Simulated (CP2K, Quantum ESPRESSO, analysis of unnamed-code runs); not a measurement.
**SiO2 (P3_221):V_O (site 1), a ladder of methods on one cell (CP2K)**

Question: at which Fermi levels does V_O (site 1) in SiO2 (P3_221) change its charge, and how much of the answer depends on the basis and the functional? The model is a cell of 72 host atoms with 1 O taken out.

Method: CP2K Gaussian and plane waves DFT, PBEsol, SR-DZVP basis, GTH potentials; charged supercells in a uniform background, point-charge correction with alignment at far sites; energies and band edges count from a defect-free reference that was run again at each level, in CP2K 2026.2.

**1. The starting structure**

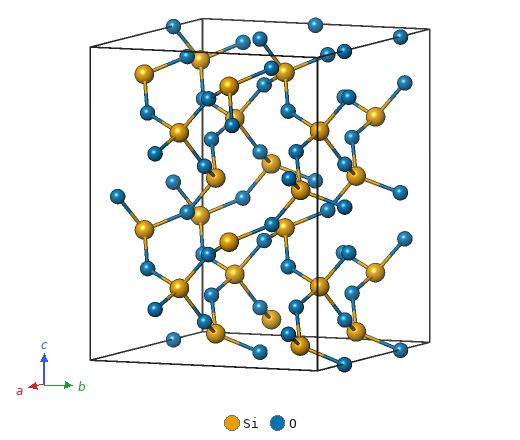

The starting structure, seen slightly off an axis (silicon orange, oxygen blue). Bonds to atoms that aren't drawn are left out. Some periodic images of atoms are drawn too.

The cell holds 71 atoms: 24 Si and 47 O. Cell: a = 9.833 Å, b = 8.516 Å, c = 10.863 Å, α = 90.0°, β = 90.0°, γ = 90.0°. It derives from SiO2 (space group P3_221). Nearest the centre at fractional (0.576, 0.437, 0.447): Si56 at 1.63 Å, Si6 at 1.63 Å, O48 at 2.63 Å, O14 at 2.64 Å, O69 at 2.65 Å, O52 at 2.67 Å, O8 at 2.69 Å, O64 at 2.70 Å.

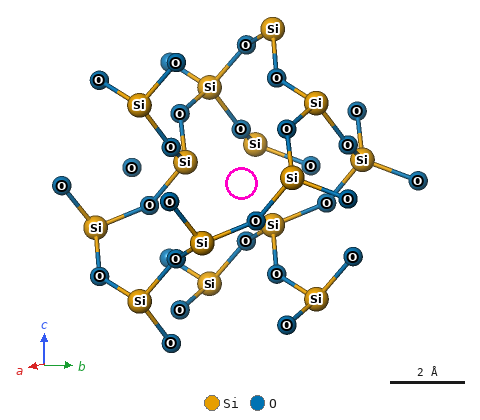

The atoms within 5 Å of the centre. A ring marks the centre wherever it is empty. Bonds to atoms that aren't drawn are left out.

Screening for the image-charge correction: ε∞ = (2.46, 2.46, 2.49), ε0 = (4.57, 4.57, 4.79), from a response run on this crystal (DFPT, PBEsol, Quantum ESPRESSO) at that run's own cell.

The cell's shortest repeat is 8.5 Å.

The lattice is that of the generated start and is not relaxed at this level, so the cell is under some stress. The defect cells started from host positions that belonged to a slightly different cell and were relaxed from there (far atoms can keep part of that offset, which is not corrected); the defect-free reference was therefore run again, with its atoms relaxed in this cell from the symmetric sites after random displacements of about 0.02 Å, and all energies, band edges, site potentials and the largest displacements by state count from it. The distances above are those of the first positions.

**2. Band edges**

Levels are counted from the valence top, which comes from the defect-free supercell, zone centre alone; the energy of the host comes from the defect-free supercell at the defects' own k-points, so that the host's part of the sampling error cancels.

The reference run again (same program, basis, grids and k-point as the defect cells; input and log not shown here) gives a total energy of -23541.472 eV, 0.892 eV below the mismatched cell, a highest filled level at 1.468 eV and a lowest empty one at 8.101 eV on its own zero.

The gap at this level is 6.63 eV. The plane-wave run of the sampling test gives 5.89 eV with the same functional, on its own k-points and positions; whether basis, potentials, k-points or positions make the difference was not traced.

Test of the sampling: at the zone centre alone the host's energy lies under 1 meV an atom above its value on a dense mesh of the primitive cell, both taken in plane waves, close enough for the relaxations.

**3. Relaxing each charge state**

Each state starts from the atoms near the defect displaced at random, so that no symmetry of the ideal site is imposed. An odd electron count needs spin polarisation, and the total moment is held fixed to keep the state apart from its neighbours in spin. Basis functions without a nucleus stand at the vacant site, for electrons that may collect there. Charge +1 is shown in full.

File defect.inp:

```
&GLOBAL
  PROJECT defect
  RUN_TYPE GEO_OPT
  PRINT_LEVEL LOW
&END GLOBAL
&FORCE_EVAL
  METHOD QS
  &DFT
    BASIS_SET_FILE_NAME BASIS_MOLOPT
    POTENTIAL_FILE_NAME GTH_POTENTIALS
    UKS T
    MULTIPLICITY 2
    CHARGE 1
    &MGRID
      CUTOFF 500
      REL_CUTOFF 45
      NGRIDS 5
    &END MGRID
    &QS
      METHOD GPW
      EPS_DEFAULT 1.0E-10
      EXTRAPOLATION USE_PREV_P
    &END QS
    &SCF
      SCF_GUESS ATOMIC
      EPS_SCF 1.0E-5
      MAX_SCF 150
      ADDED_MOS 16 16
      CHOLESKY OFF
      EPS_EIGVAL 1.0E-7
      &DIAGONALIZATION ON
        ALGORITHM STANDARD
      &END DIAGONALIZATION
      &MIXING ON
        METHOD BROYDEN_MIXING
        ALPHA 0.2
        BETA 1.5
        NBUFFER 8
      &END MIXING
      &SMEAR ON
        METHOD FERMI_DIRAC
        ELECTRONIC_TEMPERATURE [K] 116.045
        FIXED_MAGNETIC_MOMENT 1
      &END SMEAR
    &END SCF
    &XC
      &XC_FUNCTIONAL
        &GGA_X_PBE_SOL
        &END GGA_X_PBE_SOL
        &GGA_C_PBE_SOL
        &END GGA_C_PBE_SOL
      &END XC_FUNCTIONAL
    &END XC
    &PRINT
      &KPOINTS ON
      &END KPOINTS
      &MULLIKEN ON
        &EACH
          QS_SCF 0
          GEO_OPT 0
          CELL_OPT 0
          MD 0
        &END EACH
        ADD_LAST NUMERIC
      &END MULLIKEN
      &MO ON
        ENERGIES T
        OCCUPATION_NUMBERS T
        &EACH
          QS_SCF 0
          GEO_OPT 0
          CELL_OPT 0
          MD 0
        &END EACH
        ADD_LAST NUMERIC
      &END MO
      &E_DENSITY_CUBE ON
        STRIDE 2 2 2
        &EACH
          QS_SCF 0
          GEO_OPT 0
          CELL_OPT 0
          MD 0
        &END EACH
        ADD_LAST NUMERIC
      &END E_DENSITY_CUBE
      &V_HARTREE_CUBE ON
        STRIDE 2 2 2
        &EACH
          QS_SCF 0
          GEO_OPT 0
          CELL_OPT 0
          MD 0
        &END EACH
        ADD_LAST NUMERIC
      &END V_HARTREE_CUBE
    &END PRINT
  &END DFT
  &SUBSYS
    &CELL
      A 9.8331156000 0.0000000000 0.0000000000
      B 0.0000000000 8.5157280000 0.0000000000
      C 0.0000000000 0.0000000000 10.8632506000
      PERIODIC XYZ
    &END CELL
    &COORD
      Si  1.3466070139 6.2072300000 1.8291719500
      Si  3.7543413653 2.0000426065 1.8056562345
      Si  1.3460820139 2.3065120000 0.0324669500
      Si  3.7857540139 6.5318650000 0.0328599500
      Si  2.2881900139 0.0357620000 3.6279789500
      Si  4.7153726787 4.2954061501 3.5987881771
      O   1.3270960139 7.3003000000 3.0463759500
      O   3.8193823091 3.0466231656 3.0437005340
      O   0.8124560139 3.7252560000 4.8546829500
      O   3.2136930139 7.9417910000 4.8614619500
      O   0.4123300139 1.7497390000 1.2507619500
      O   2.8515640139 5.9733050000 1.2516069500
      O   1.3340340139 1.2297220000 4.1971379500
      O   3.8288642002 5.4535848570 4.1905919706
      O   0.4071710139 6.7453290000 0.6051889500
      O   2.8524510139 2.5227270000 0.6093149500
      O   0.8174980139 4.7778370000 2.4065509500
      O   3.2578750139 0.5546580000 2.4155379500
      Si  1.3424180139 6.2087750000 7.2330539500
      Si  3.7635305100 1.9979932920 7.2721135403
      Si  1.3492040139 2.3005210000 5.4312009500
      Si  3.7811967049 6.5746244429 5.4530987619
      Si  2.2776000139 0.0381500000 9.0315239500
      Si  4.6916789845 4.2748982459 8.9988889138
      O   1.3238090139 7.2963510000 8.4538539500
      O   3.7770855809 3.1116731916 8.4191014369
      O   0.8054910139 3.7272910000 10.2463759500
      O   3.2128470139 7.9462470000 10.2592939500
      O   0.4137900139 1.7498020000 6.6523049500
      O   2.8482303544 5.9324784700 6.6212732959
      O   1.3285810139 1.2356940000 9.5983509500
      O   3.7819620139 5.4608860000 9.5982019500
      O   0.4224500139 6.7782810000 6.0089249500
      O   2.8656233596 2.5501814295 6.0487528145
      O   0.7697110139 4.7905690000 7.8001359500
      O   3.2252010139 0.5613870000 7.8069209500
      Si  6.2033465585 6.2369424124 1.8620979555
      Si  8.6679230139 1.9866720000 1.8356109500
      Si  6.2316810139 2.3089180000 0.0326499500
      Si  8.6584390139 6.5163180000 0.0295789500
      Si  7.1295375716 0.0497800919 3.6455259223
      Si  9.6044809477 4.3039408706 3.6235943712
      O   6.1893282842 7.3281849658 3.0550269652
      O   8.6412519964 3.1185558978 3.0538019881
      O   8.1140220139 7.9494350000 4.8554199500
      O   5.3204335645 1.7210357880 1.2874298672
      O   7.7351120139 5.9682440000 1.2595539500
      O   6.2758439807 1.2237295217 4.1792515048
      O   8.7101423477 5.4201658747 4.1915344752
      O   5.2962500139 6.7506120000 0.6055909500
      O   7.7401820139 2.5343620000 0.6072399500
      O   5.6874364872 4.7528874461 2.4398256647
      O   8.1211260139 0.5610450000 2.4054229500
      Si  6.2616559961 6.1716343696 7.1985983468
      Si  8.6943000201 1.9454157054 7.2526289953
      Si  6.1890340850 2.3009093753 5.4627873787
      Si  8.6623668904 6.4880403740 5.4409999262
      Si  7.1764650139 0.0344380000 9.0300989500
      Si  9.5976660139 4.2495980000 9.0316919500
      O   6.2262390139 7.2926510000 8.4478109500
      O   8.6362940139 3.0677310000 8.4529039500
      O   5.6644570139 3.7238200000 10.2568529500
      O   8.1167780139 7.9407910000 10.2527129500
      O   5.2639673195 1.7483157062 6.6167416494
      O   7.7599914735 5.9700981720 6.6051496205
      O   6.2349800139 1.2363380000 9.5996379500
      O   8.6290080139 5.4235750000 9.6125469500
      O   5.2776450209 6.7562165308 5.9602044118
      O   7.7879692963 2.5158854352 6.0007965742
      O   5.6294970901 4.7602456087 7.7968483726
      O   8.1208840139 0.5559920000 7.8039389500
      Og 5.6637860139 3.7230500000 4.8580619500
    &END COORD
    &KIND Og
      ELEMENT O
      BASIS_SET DZVP-MOLOPT-SR-GTH-q6
      GHOST T
    &END KIND
    &KIND Si
      BASIS_SET DZVP-MOLOPT-SR-GTH-q4
      POTENTIAL GTH-PBE-q4
    &END KIND
    &KIND O
      BASIS_SET DZVP-MOLOPT-SR-GTH-q6
      POTENTIAL GTH-PBE-q6
    &END KIND
    &PRINT
      &ATOMIC_COORDINATES ON
      &END ATOMIC_COORDINATES
      &CELL ON
      &END CELL
    &END PRINT
  &END SUBSYS
  &PRINT
    &FORCES ON
    &END FORCES
  &END PRINT
&END FORCE_EVAL
&MOTION
  &GEO_OPT
    OPTIMIZER BFGS
    MAX_ITER 80
    MAX_FORCE [eV*angstrom^-1] 0.04
    RMS_FORCE [eV*angstrom^-1] 0.04
    MAX_DR 5.0E-2
    RMS_DR 3.0E-2
  &END GEO_OPT
  &CONSTRAINT
    &FIXED_ATOMS
      LIST 72
    &END FIXED_ATOMS
  &END CONSTRAINT
  &PRINT
    &TRAJECTORY ON
    &END TRAJECTORY
    &CELL ON
    &END CELL
    &FORCES ON
    &END FORCES
    &RESTART OFF
    &END RESTART
    &RESTART_HISTORY OFF
    &END RESTART_HISTORY
  &END PRINT
&END MOTION
```

Started as:

```sh
> OMP_NUM_THREADS=1 cp2k.psmp -i defect.inp -o defect.out
```

Numbers of over 12 decimals in the logs are rounded to 6 here.

The program printed:

```text
CP2K| version string:                                       CP2K version 2026.2
 CP2K| Input file name                                                defect.inp

[...]
GLOBAL| Basis set file name                                        BASIS_MOLOPT
 GLOBAL| Potential file name                                      GTH_POTENTIALS
[...]
GLOBAL| Project name                                                     defect
 GLOBAL| Run type                                                        GEO_OPT
[...]
GLOBAL| Total number of message passing processes                             1
 GLOBAL| Number of threads for this process                                    1
[...]
CELL| Volume [angstrom^3]:                                           909.646650
 CELL| Vector a [angstrom]:       9.833     0.000     0.000   |a| =     9.833116
 CELL| Vector b [angstrom]:       0.000     8.516     0.000   |b| =     8.515728
 CELL| Vector c [angstrom]:       0.000     0.000    10.863   |c| =    10.863251
 CELL| Angle (b,c), alpha [degree]:                                    90.000000
 CELL| Angle (a,c), beta  [degree]:                                    90.000000
 CELL| Angle (a,b), gamma [degree]:                                    90.000000
 CELL| Numerically orthorhombic:                                             YES
 CELL| Periodicity                                                           XYZ

[...]
TOTAL NUMBERS AND MAXIMUM NUMBERS

  Total number of            - Atomic kinds:                                   3
                             - Atoms:                                         72
                             - Shell sets:                                    72
                             - Shells:                                       360
                             - Primitive Cartesian functions:                336
                             - Cartesian basis functions:                   1008
                             - Spherical basis functions:                    936

  Maximum angular momentum of- Orbital basis functions:                        2
                             - Local part of the GTH pseudopotential:          2
                             - Non-local part of the GTH pseudopotential:      2

 MODULE QUICKSTEP: ATOMIC COORDINATES IN ANGSTROM

   Atom Kind Element         X             Y             Z       Z(eff)     Mass
[... as in the input ...]

 SCF PARAMETERS         Density guess:                                    ATOMIC
                        --------------------------------------------------------
                        max_scf:                                             150
                        max_scf_history:                                       0
                        max_diis:                                              4
                        --------------------------------------------------------
                        eps_scf:                                        1.00E-05
                        eps_scf_history:                                0.00E+00
                        eps_diis:                                       1.00E-01
                        eps_eigval:                                     1.00E-07
                        --------------------------------------------------------
                        level_shift [a.u.]:                             0.000000
                        added MOs                                        16   16
                        --------------------------------------------------------
                        Mixing method:                            BROYDEN_MIXING
                                                charge density mixing in g-space
                        --------------------------------------------------------
                        Smear method:                                FERMI_DIRAC
                        Electronic temperature [K]:                        116.0
[...]
Spin 2

 Number of electrons:                                                        188
 Number of occupied orbitals:                                                188
 Number of molecular orbitals:                                               204

 Number of orbital functions:                                                936
 Number of independent orbital functions:                                    936

 SCF WAVEFUNCTION OPTIMIZATION

  Step     Update method    Convergence         Total energy    Change
  ------------------------------------------------------------------------------
     1 Broy./Diag. 0.20E+00     0.00002530      -849.1168986963 -8.49E+02
     2 Broy./Diag. 0.20E+00     0.00000505      -849.1170671312 -1.68E-04

  *** SCF run converged in     2 steps ***

  Electronic density on regular grids:       -376.9999999985        0.0000000015
  Core density on regular grids:              377.9999999761       -0.0000000239
  Total charge density on r-space grids:        0.9999999775
  Total charge density g-space grids:           0.9999999775

  Overlap energy of the core charge distribution:               6.66016e-07
  Self energy of the core charge distribution:              -2197.923551
  Core Hamiltonian energy:                                    617.337532
  Hartree energy:                                             926.329235
  Exchange-correlation energy:                               -194.860285
  Electronic entropic energy:                                  -0.000000
  Fermi energy:                                                 0.166784

  Total energy:                                              -849.117067
  Total energy (extrapolated to T->0):                       -849.117067

 MO| ALPHA EIGENVALUES AND OCCUPATION NUMBERS
 MO|
 MO|  Index      Eigenvalue [a.u.]        Eigenvalue [eV]             Occupation
 [... lower levels ...]
 MO|    180               0.041613               1.132355               1.000000
 MO|    181               0.042080               1.145057               1.000000
 MO|    182               0.043486               1.183303               1.000000
 MO|    183               0.043850               1.193221               1.000000
 MO|    184               0.046828               1.274258               1.000000
 MO|    185               0.049631               1.350539               1.000000
[...]
MO| Sum:                                                             189.000000
 MO| E(Fermi):            0.219251 a.u.          5.966122 eV
 MO| Band gap:            0.154150 a.u.          4.194625 eV

 MO| BETA EIGENVALUES AND OCCUPATION NUMBERS
 MO|
 MO|  Index      Eigenvalue [a.u.]        Eigenvalue [eV]             Occupation
 [... lower levels ...]
[...]
MO|    202               0.372157              10.126900               0.000000
 MO|    203               0.377642              10.276152               0.000000
 MO|    204               0.380945              10.366031               0.000000
 MO| Sum:                                                             188.000000
 MO| E(Fermi):            0.114316 a.u.          3.110702 eV
 MO| Band gap:            0.072737 a.u.          1.979287 eV

  Integrated spin density:                                          1.0000000000
  Integrated absolute spin density:                                 1.0393354611

 The sum of alpha and beta density is written in Cube    file format to the file:

 defect-ELECTRON_DENSITY-1_19.cube

 The spin density is written in Cube    file format to the file:

 defect-SPIN_DENSITY-1_19.cube

 !-----------------------------------------------------------------------------!
                     Mulliken Population Analysis

 #  Atom  Element  Kind  Atomic population (alpha,beta) Net charge  Spin moment
       1     Si       1         1.552689     1.552565     0.894746     0.000124
       2     Si       1         1.551037     1.544269     0.904694     0.006768
       3     Si       1         1.547123     1.546651     0.906227     0.000472
       4     Si       1         1.549622     1.549402     0.900975     0.000220
       5     Si       1         1.554765     1.554719     0.890515     0.000046
       6     Si       1         1.688977     1.424783     0.886240     0.264194
[...]
70     O        2         3.226381     3.225221    -0.451602     0.001160
      71     O        2         3.218889     3.217325    -0.436215     0.001564
      72     O        3         0.150646     0.008283    -0.158930     0.142363
 # Total charge and spin      189.000000   188.000000     1.000000     1.000000

 !-----------------------------------------------------------------------------!

 ENERGY| Total FORCE_EVAL ( QS ) energy [hartree]           -849.117067
```

The job ended after 66 min (1 thread of Arm Neoverse V1, shared host; peak memory 2.8 GiB).

The trajectory file begins after the first move, so step 0 below is not the start; the moves count from the displaced start. The last entry is the final structure solved once more.

The steps of the relaxation:

```csv
step,energy less that of the first step (eV)
0,0.0000
1,-0.7617
2,-0.8604
3,-0.8993
4,-0.9185
5,-0.9283
6,-0.9386
7,-0.9445
8,-0.9535
9,-0.9602
10,-0.9646
11,-0.9670
12,-0.9687
13,-0.9699
14,-0.9717
15,-0.9734
16,-0.9753
17,-0.9764
18,-0.9774
19,-0.9820
```

The atoms that moved most (Å, the mean shift of all atoms taken out):

```csv
atom,dx,dy,dz,length
O14,0.064,-0.199,0.236,0.315
O29,-0.123,-0.035,-0.066,0.144
O64,-0.085,0.099,-0.058,0.143
Si41,0.114,-0.055,-0.056,0.138
O10,0.070,-0.067,-0.095,0.136
O34,-0.132,0.016,0.021,0.135
O68,0.011,0.058,0.117,0.131
O69,-0.114,0.053,0.016,0.126
```

The atoms nearest to the centre after the run:

```csv
atom,distance (Å)
Si6,1.653
Si56,1.694
O14,2.385
O64,2.582
O69,2.587
O52,2.613
O8,2.663
O48,2.679
```

Energies on the run's own zero. States near gap, by row:

```csv
spin,k,band,energy (eV),filled by count
up,0,185,1.351,1
up,0,186,1.384,1
up,0,187,1.435,1
up,0,188,1.448,1
up,0,189,2.09,1
up,0,190,6.285,0
up,0,191,8.147,0
up,0,192,8.618,0
up,0,193,8.702,0
down,0,184,1.278,1
down,0,185,1.356,1
down,0,186,1.387,1
down,0,187,1.439,1
down,0,188,1.45,1
down,0,189,3.429,0
down,0,190,7.293,0
down,0,191,8.169,0
down,0,192,8.931,0
```

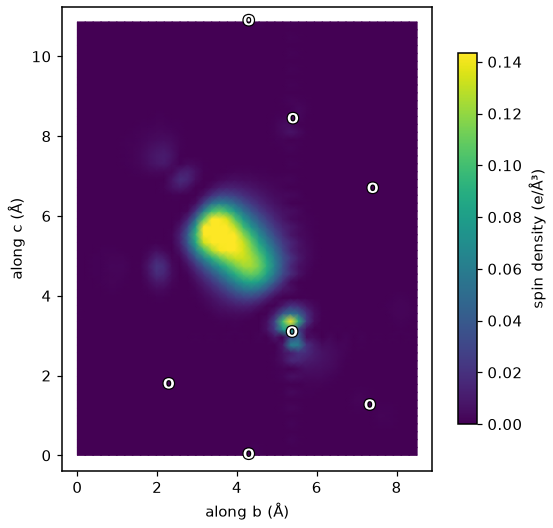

Spin density in the bc plane at fractional x = 0.576, through the centre, with atoms of O within 0.45 Å of it.

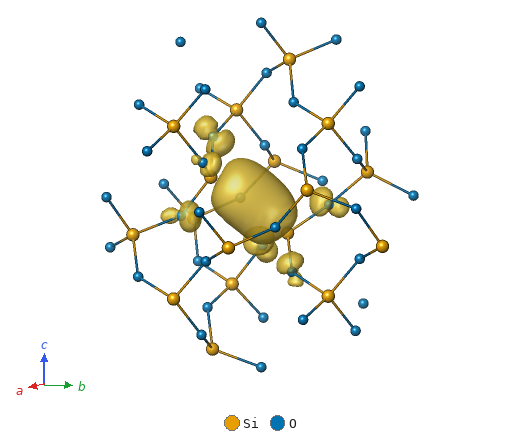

Surface of spin density = 0.025 e/Å³, which holds about 70 % of the integral of its size. Atoms within 5.5 Å of the centre are drawn. Bonds to atoms that aren't drawn are left out.

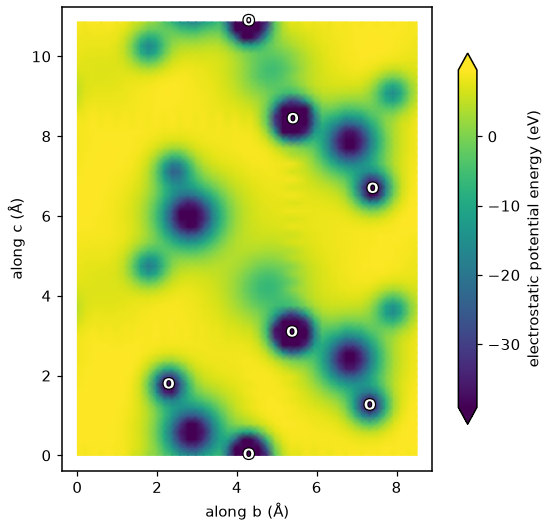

Electrostatic potential energy in the bc plane at fractional x = 0.576, through the centre, with atoms of O within 0.45 Å of it. With pseudopotentials it is smooth inside the atoms' cores, unlike the true potential.

The states that were run, at the zone centre alone, on 1 thread of Arm Neoverse V1, shared host:

```csv
charge,moment (μB),outcome,structures computed,largest displacement of a host atom from its site (Å),lowest empty less highest filled level (eV),time
0,0,converged,28,0.47,6.18,40 min
−1,1,not converged,-,-,-,58 min
+1,1,converged,20,0.31,1.34,66 min
+2,0,converged,39,1.35,5.57,66 min
```

Against the host's sites the lattice moves most at charge +2 (1.35 Å); the smallest move among the states is 0.31 Å.

(Continued in part 2 of 2.)

[Logs are printed without paths, hosts, clocks, repeated set-up lines and the standing remarks that a program may print on its own settings, such as how far it seeks lower states.]

[Hosts, paths, dates, database ids (printed as entryN), source tags and the programs' standing remarks are cut or masked in the printed files.]

[For some hosts the program warned that the k-mesh of the response run may be too coarse for force constants and the static dielectric constant; such warnings are not shown here.]

[Charge tables in the logs are Mulliken or Hirshfeld populations, whose sizes and signs can differ; where basis functions stand at a vacancy, SIESTA counts their charge against the missing atom's valence.]

[In relaxation paths of CP2K, step 0 can be the structure after the first move, since the trajectory file begins there, and the last row can be the final structure solved once more.]

[This study's Quantum ESPRESSO runs used version 7.5.]
